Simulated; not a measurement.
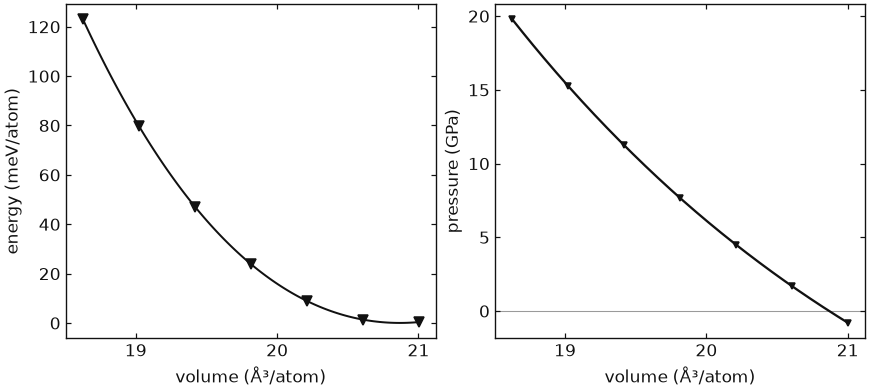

The plot gives the computed energy and pressure against volume for SnPt, space group P6_3/mmc (No. 194).

Starting cell:
```xyz
4
Lattice="4.1014 0.0000 0.0000 -2.0507 3.5519 0.0000 0.0000 0.0000 5.4405" Properties=species:S:1:pos:R:3 pbc="T T T"
Pt    0.0000    0.0000    2.7203
Pt    0.0000    0.0000    0.0000
Sn    2.0507    1.1840    4.0804
Sn    0.0000    2.3679    1.3601
```

Calculation: all-electron LAPW DFT, no spin polarisation; energies at scaled volumes of the given cell, shape and fractions fixed, counted from the fit's minimum, third-order Birch-Murnaghan fit. Level: PBE.

- k mesh: 8×8×5
- occupations: Fermi–Dirac
- smearing width: 0.05 eV
- potentials: all electron LAPW, scalar relativistic
- program settings: basis error eV/atom 0.001

**What equilibrium volume and bulk modulus follow from the curve?**

A third-order Birch–Murnaghan fit gives V0 = 20.87 Å³/atom, B0 = 129 GPa and B′ = 5.3.

**Read off the course of the pressure.**

It falls from 19.79 GPa at volume 18.63 Å³/atom to −0.81 GPa at 21.00 Å³/atom, and changes sign near 20.87 Å³/atom.

Limits of the calculation: spin-orbit coupling left out, heavy elements; shape and atomic fractions are frozen while scaling, which makes layered, chain and framework solids too stiff.

Timing: the PBE equation of state behind this (4 atoms in its input) took 3.4 min on 2 threads of Arm Neoverse V1. The host was shared, and the program was a development build.
